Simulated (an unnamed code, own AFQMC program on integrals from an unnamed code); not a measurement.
# AlH4− (singlet): quantum Monte Carlo beside coupled cluster at distance Al1–H5 = 1.647 Å, 6-31++G**, part 2 of 2

unnamed code, Gaussian basis, and an in-house AFQMC program on its integrals; all values are calculated; 6-31++G**, frozen cores. Earlier steps stand in the parts before.

**10. Phaseless AFQMC, CISD trial on RHF**

It reads the integrals that the CCSD(T) run on this determinant wrote.

Launch:

```bash
afqmc ham --method phaseless --trial cisd --walkers 60 --populations 1 --least-time 40 --time-step 0.005 --steps-per-block 50 --equilibration-blocks 28 --max-blocks 300 --target-error 0.00034 --factor-cut 1e-05 --seed 4524 --release-times 0.24,0.51,0.99,1.62,2.4 --release-step 0.03 --release-every 4 --taylor-order 6
```

Output:

```text
orbitals 42  electrons 4 4  factors 317 of 409
reference energy -244.22373494 Eh
CCSD correlation -0.12117062 Eh in 9 cycles, weight of the determinant in the CISD state 0.9296
energy of the start -244.344906 Eh
 block  time / (1/Eh)  mean weight  energy / Eh
     1     0.250  1.0007  -244.343964
     2     0.500  1.0001  -244.344155
     3     0.750  1.0006  -244.344984
     4     1.000  1.0006  -244.345432
     5     1.250  1.0005  -244.345558
     6     1.500  0.9989  -244.347496
     7     1.750  1.0006  -244.347510
     8     2.000  0.9994  -244.346683
     9     2.250  0.9986  -244.346698
    10     2.500  0.9996  -244.346450
    13     3.250  1.0015  -244.346565
    17     4.250  0.9978  -244.345706
    21     5.250  0.9999  -244.345878
    25     6.250  0.9986  -244.348349
    29     7.250  1.0017  -244.347907
    33     8.250  0.9983  -244.347611
    37     9.250  0.9998  -244.347511
    41    10.250  0.9995  -244.347625
    45    11.250  1.0015  -244.347640
    49    12.250  1.0027  -244.348242
    53    13.250  0.9992  -244.347224
    57    14.250  0.9992  -244.348379
    61    15.250  0.9996  -244.347984
    65    16.250  1.0009  -244.348014
    69    17.250  1.0003  -244.346906
    73    18.250  0.9981  -244.345759
    77    19.250  1.0000  -244.346175
    81    20.250  0.9980  -244.348260
    85    21.250  0.9996  -244.345836
    89    22.250  0.9986  -244.347519
    93    23.250  0.9983  -244.347033
    97    24.250  1.0005  -244.346792
   101    25.250  0.9998  -244.346219
   105    26.250  0.9988  -244.346869
   109    27.250  1.0010  -244.347019
   113    28.250  0.9958  -244.347631
   117    29.250  1.0024  -244.346651
   121    30.250  1.0013  -244.345681
   125    31.250  1.0000  -244.345884
   129    32.250  0.9988  -244.345667
   133    33.250  1.0008  -244.345902
   137    34.250  1.0008  -244.347011
   141    35.250  1.0001  -244.346346
   145    36.250  0.9999  -244.349009
   149    37.250  0.9997  -244.346592
   153    38.250  1.0020  -244.347463
   157    39.250  1.0004  -244.346891
   161    40.250  0.9999  -244.347305
   165    41.250  0.9999  -244.347867
   169    42.250  0.9986  -244.347753
   173    43.250  0.9979  -244.347487
   177    44.250  1.0003  -244.347668
   181    45.250  0.9993  -244.348064
   185    46.250  0.9998  -244.347062
blocks merged  error / Eh  count
     1  0.000069  160
     2  0.000090  80
     4  0.000109  40
     8  0.000143  20
    16  0.000162  10
released: time / (1/Eh)  energy / Eh  error  mean overlap
  0.24  -244.347218  0.000141  1.0016
  0.51  -244.347295  0.000107  0.9976
  0.99  -244.347190  0.000128  1.0027
  1.62  -244.347213  0.000109  0.9835
  2.40  -244.347158  0.000149  0.9643
energy -244.347111 +/- 0.000143 Eh
```

Energy -6649.0236 ± 0.0039 eV. The run doesn't count as converged. Caveats: constraint bias not in the error; error not settled.

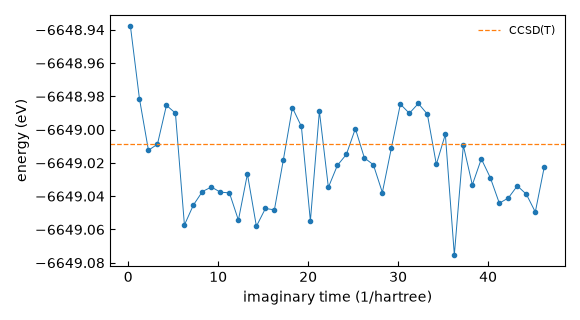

Block energies along the walk.

**11. Phaseless AFQMC, single-determinant trial on RHF**

It reads the integrals that the CCSD(T) run on this determinant wrote.

Launch:

```bash
afqmc ham --method phaseless --trial hf --walkers 120 --populations 1 --least-time 40 --time-step 0.005 --steps-per-block 20 --equilibration-blocks 112 --max-blocks 600 --target-error 0.00102 --factor-cut 1e-05 --seed 8497 --taylor-order 6
```

Output:

```text
orbitals 42  electrons 4 4  factors 317 of 409
reference energy -244.22373494 Eh
CCSD correlation -0.12117062 Eh in 9 cycles, weight of the determinant in the CISD state 0.9296
energy of the start -244.223735 Eh
 block  time / (1/Eh)  mean weight  energy / Eh
     1     0.100  1.0010  -244.247629
     2     0.200  1.0014  -244.265287
     3     0.300  1.0002  -244.282807
     4     0.400  1.0013  -244.291795
     5     0.500  0.9997  -244.303613
     6     0.600  1.0009  -244.309367
     7     0.700  1.0011  -244.316662
     8     0.800  0.9995  -244.319078
     9     0.900  1.0007  -244.325910
    10     1.000  1.0002  -244.319670
    13     1.300  1.0012  -244.330367
    25     2.500  1.0017  -244.345863
    37     3.700  1.0010  -244.367958
    49     4.900  1.0004  -244.354430
    61     6.100  0.9997  -244.351991
    73     7.300  0.9996  -244.351831
    85     8.500  1.0003  -244.356371
    97     9.700  1.0001  -244.350370
   109    10.900  0.9992  -244.352710
   121    12.100  0.9998  -244.346582
   133    13.300  0.9982  -244.335733
   145    14.500  1.0007  -244.344015
   157    15.700  0.9995  -244.340164
   169    16.900  1.0016  -244.345048
   181    18.100  0.9999  -244.353084
   193    19.300  0.9993  -244.342998
   205    20.500  0.9991  -244.348518
   217    21.700  1.0017  -244.343368
   229    22.900  1.0008  -244.337808
   241    24.100  1.0011  -244.345617
   253    25.300  0.9997  -244.346298
   265    26.500  1.0002  -244.344220
   277    27.700  0.9989  -244.351728
   289    28.900  1.0002  -244.360311
   301    30.100  0.9999  -244.351292
   313    31.300  0.9990  -244.349517
   325    32.500  1.0001  -244.334051
   337    33.700  0.9991  -244.335306
   349    34.900  1.0008  -244.337965
   361    36.100  1.0008  -244.344037
   373    37.300  1.0000  -244.353261
   385    38.500  0.9989  -244.351893
   397    39.700  1.0001  -244.341177
   409    40.900  1.0001  -244.347721
   421    42.100  0.9985  -244.350933
   433    43.300  0.9993  -244.344767
   445    44.500  0.9995  -244.345538
   457    45.700  0.9996  -244.339422
   469    46.900  1.0027  -244.343738
   481    48.100  0.9989  -244.357257
   493    49.300  1.0020  -244.353740
   505    50.500  0.9988  -244.345023
blocks merged  error / Eh  count
     1  0.000334  400
     2  0.000451  200
     4  0.000598  100
     8  0.000777  50
    16  0.000908  25
    32  0.001093  12
energy -244.346892 +/- 0.000908 Eh
```

Hardware: 1 thread of Arm Neoverse V2, shared host.

Energy -6649.0176 ± 0.0247 eV. Caveats: constraint bias not in the error. The error still grows with block length (0.0211 to 0.0297 eV), so the bar may be too small.

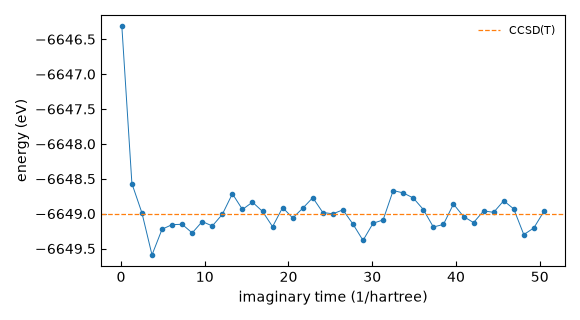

Block energies along the walk.

**12. Free-projection AFQMC, CISD trial on RHF**

It reads the integrals that the CCSD(T) run on this determinant wrote.

Launch:

```bash
afqmc ham --method free --trial cisd --walkers 60 --time-step 0.03 --max-blocks 80 --target-error 0.00034 --factor-cut 1e-05 --seed 5933 --times 0,0.3,0.6,1.2,1.8,2.4,3.6,4.8,6 --taylor-order 8
```

Output:

```text
orbitals 42  electrons 4 4  factors 317 of 409
reference energy -244.22373494 Eh
CCSD correlation -0.12117062 Eh in 9 cycles, weight of the determinant in the CISD state 0.9296
repeat  energy at the last time / Eh  error
    10  -244.346696  0.000610
    20  -244.347002  0.000418
    30  -244.347153  0.000412
    40  -244.347073  0.000340
time / (1/Eh)  energy / Eh  error  mean overlap
  0.00  -244.344775  0.000071  1.0746
  0.30  -244.345746  0.000092  1.0798
  0.60  -244.346194  0.000081  1.0861
  1.20  -244.346616  0.000089  1.0909
  1.80  -244.346751  0.000107  1.0979
  2.40  -244.346998  0.000115  1.0995
  3.60  -244.346784  0.000162  1.1352
  4.80  -244.347319  0.000230  1.1028
  6.00  -244.347014  0.000332  1.0983
energy -244.347014 +/- 0.000332 Eh
```

Hardware: 1 thread of Arm Neoverse V2, shared host.

Energy -6649.0210 ± 0.0090 eV. Caveats: remainder of the start not in the error.

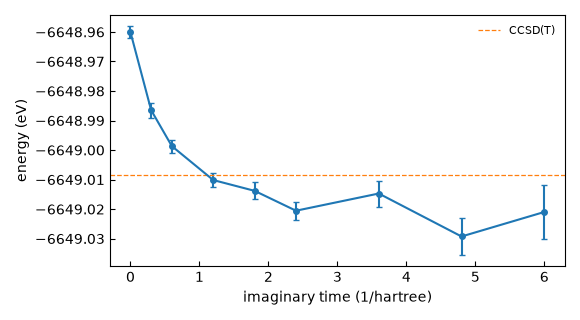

Energy against projection time, with error bars.

**13. Phaseless AFQMC, CID trial on RHF (settings varied)**

It reads the integrals that the CCSD(T) run on this determinant wrote.

Launch:

```bash
afqmc ham --method phaseless --trial cid --walkers 2 --populations 1 --least-time 40 --time-step 0.0025 --steps-per-block 5 --equilibration-blocks 240 --max-blocks 3200 --target-error 0.00068 --factor-cut 0.0001 --seed 744 --taylor-order 6
```

Output:

```text
orbitals 42  electrons 4 4  factors 263 of 409
reference energy -244.22373494 Eh
CCSD correlation -0.12116788 Eh in 9 cycles, weight of the determinant in the CISD state 0.9296
energy of the start -244.344923 Eh
 block  time / (1/Eh)  mean weight  energy / Eh
     1     0.013  0.9972  -244.344774
     2     0.025  0.9994  -244.344802
     3     0.037  1.0031  -244.344731
     4     0.050  1.0003  -244.345010
     5     0.062  1.0001  -244.344958
     6     0.075  0.9978  -244.344851
     7     0.088  1.0029  -244.344599
     8     0.100  1.0021  -244.344518
     9     0.112  1.0043  -244.344780
    10     0.125  0.9981  -244.344858
    87     1.087  0.9980  -244.337157
   173     2.163  1.0019  -244.348183
   259     3.237  1.0031  -244.347611
   345     4.312  0.9981  -244.346677
   431     5.388  0.9989  -244.350138
   517     6.463  0.9990  -244.351995
   603     7.538  1.0026  -244.342606
   689     8.613  0.9981  -244.348471
   775     9.688  1.0033  -244.345410
   861    10.762  1.0015  -244.349976
   947    11.838  1.0018  -244.340238
  1033    12.912  1.0015  -244.334190
  1119    13.987  1.0041  -244.342696
  1205    15.062  0.9967  -244.345276
  1291    16.137  1.0008  -244.341356
  1377    17.212  0.9991  -244.347895
  1463    18.288  1.0034  -244.345238
  1549    19.363  0.9999  -244.345830
  1635    20.438  0.9987  -244.341524
  1721    21.513  1.0039  -244.343664
  1807    22.587  1.0032  -244.343191
  1893    23.663  1.0012  -244.342863
  1979    24.737  1.0063  -244.340997
  2065    25.813  0.9993  -244.343623
  2151    26.888  0.9983  -244.347204
  2237    27.963  1.0006  -244.342854
  2323    29.038  0.9969  -244.348845
  2409    30.113  1.0019  -244.349514
  2495    31.188  0.9986  -244.350007
  2581    32.263  0.9962  -244.347634
  2667    33.338  1.0064  -244.343907
  2753    34.413  0.9988  -244.351335
  2839    35.487  0.9969  -244.350791
  2925    36.562  1.0030  -244.348926
  3011    37.638  0.9975  -244.347930
  3097    38.713  1.0006  -244.344604
  3183    39.788  0.9970  -244.345596
  3269    40.862  0.9990  -244.347384
  3355    41.938  1.0000  -244.363651
blocks merged  error / Eh  count
     1  0.000125  3200
     2  0.000176  1600
     4  0.000248  800
     8  0.000346  400
    16  0.000483  200
    32  0.000659  100
    64  0.000906  50
   128  0.001275  25
   256  0.001523  12
energy -244.346823 +/- 0.001275 Eh
```

Energy -6649.0158 ± 0.0347 eV. The run doesn't count as converged. Caveats: constraint bias not in the error; error not settled; error above the target.

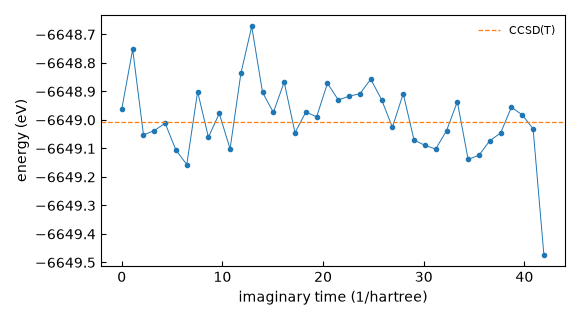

Block energies along the walk.

**14. UHF**

The input, in.yaml:

```yaml
crystal:
  periodic: [false, false, false]
  atoms:
    - {symbol: Al, position_ang: [0.000000, 0.000000, 0.000000]}
    - {symbol: H, position_ang: [0.950024, 0.951316, 0.950557]}
    - {symbol: H, position_ang: [-0.953809, -0.947378, 0.950700]}
    - {symbol: H, position_ang: [-0.947451, 0.949943, -0.954490]}
    - {symbol: H, position_ang: [0.951236, -0.953882, -0.946767]}
basis:
  gaussian: {orbitals: "6-31++G**"}
total_charge: -1
magnetization: {spin_polarized: true, initial_magnetization: 0}
hamiltonian: {xc: hf}
output: {orbitals: {seedname: orbitals}}
```

Launch:

```bash
dft run in.yaml --threads 1 --pin off --events-out ev --progress --plain --max-ram 1382MiB
```

Output:

```text
Functional definition: HF
  name "HF"
  cite "Fock, Z. Phys. 61, 126 (1930) doi:10.1007/BF01340294"
  parent pbe
  exchange = exact_x
  correlation = 0
409 factors; integrals over basis functions are off by at most 7.8e-4 eV
mean field evaluation 1: about -6645.0754 eV, gradient 6.8e0 eV
mean field evaluation 2: about -6645.0892 eV, gradient 6.8e0 eV
mean field evaluation 4: about -6645.6656 eV, gradient 2.4e-1 eV
mean field evaluation 8: about -6645.6664 eV, gradient 9.4e-4 eV
mean field -6645.66638203 eV, -244.2237349450 hartree, gradient 2.4e-5 eV, S^2 0.000000; 0 other end points of the search recorded, 0 dependent functions left out
reference -6645.66638203 eV, -244.2237349450 hartree; 9, 9 occupied and 38, 38 virtual orbitals, 409 factors
Total energy: -6645.66638203 eV, -244.2237349450 hartree
```

Wall time 0.18 s (1 thread of Arm Neoverse V2, shared host).

From the report: ⟨S²⟩ of the determinant 0.000 (pure singlet: 0.00).

**15. AFQMC on the ladder**

On the RHF determinant, counted from CCSDT(Q) (a yardstick, not exact):

| level | energy (eV) | from CCSDT(Q) (meV) | statistical error (meV) |
| --- | --- | --- | --- |
| HF | -6645.6664 | +3356.1 |  |
| MP2 | -6648.2663 | +756.2 |  |
| CCSD | -6648.9636 | +58.9 |  |
| CCSD(T) | -6649.0085 | +14.0 |  |
| CCSDT(Q) | -6649.0225 | 0.0 |  |
| Phaseless AFQMC, single-determinant trial, step 0.005, 120 walkers | -6649.0176 | +4.8 | 24.7 |
| Free-projection AFQMC, CISD trial, step 0.03, 60 walkers | -6649.0210 | +1.5 | 9.0 |

The functionals' totals stand on their own zeros and serve differences with other points: PBE -6657.907 eV; r2SCAN -6661.238 eV; PBE0 -6658.754 eV; B3LYP -6663.046 eV; wB97M-V -6661.133 eV; B2PLYP -6658.390 eV.

**16. What came out**

The summary covers parts 1 to 2.

| quantity | value |
| --- | --- |
| CCSD(T) on RHF from CCSDT(Q) | +14.0 meV |
| Phaseless AFQMC, single-determinant trial on RHF from CCSDT(Q) | +4.8 ± 24.7 meV |
| Free-projection AFQMC, CISD trial on RHF from CCSDT(Q) | +1.5 ± 9.0 meV |

Free projection has no constraint; at the last time it gives +1.5 ± 9.0 meV. Error bars are statistical and leave out the constraint, the time step and what remains of the start.
